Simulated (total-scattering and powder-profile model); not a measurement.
# Distances between atoms in ZnS: the function G(r)

ZnS in the cubic space group F4̄3m, with a = 5.404 Å. G(r) = 4πr(ρ(r) − ρ₀) was simulated for neutrons from the atoms' positions and thermal motion, cut at Q = 25 Å⁻¹ as a measurement would be.

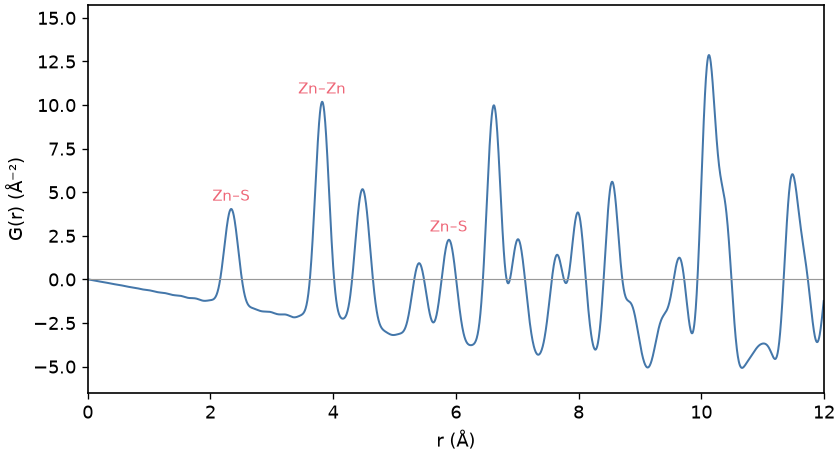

The first peak, at 2.34 Å, comes from Zn–S pairs: in the structure Zn has four S neighbours at 2.34 Å. Next come S–S pairs at 3.82 Å and Zn–Zn pairs at 3.82 Å. Below the first distance there are no pairs, so G(r) falls along −4πρ₀r, here with ρ₀ = 0.051 atoms/Å³; the ripples on that line and between the peaks come from the cut at Q = 25 Å⁻¹.

| pair | distance (Å) | neighbours per first atom |
| --- | --- | --- |
| Zn–S | 2.34 | 4 |
| S–S | 3.82 | 12 |
| Zn–Zn | 3.82 | 12 |
| Zn–S | 4.48 | 12 |
| S–S | 5.40 | 6 |
| Zn–Zn | 5.40 | 6 |
| Zn–S | 5.89 | 12 |
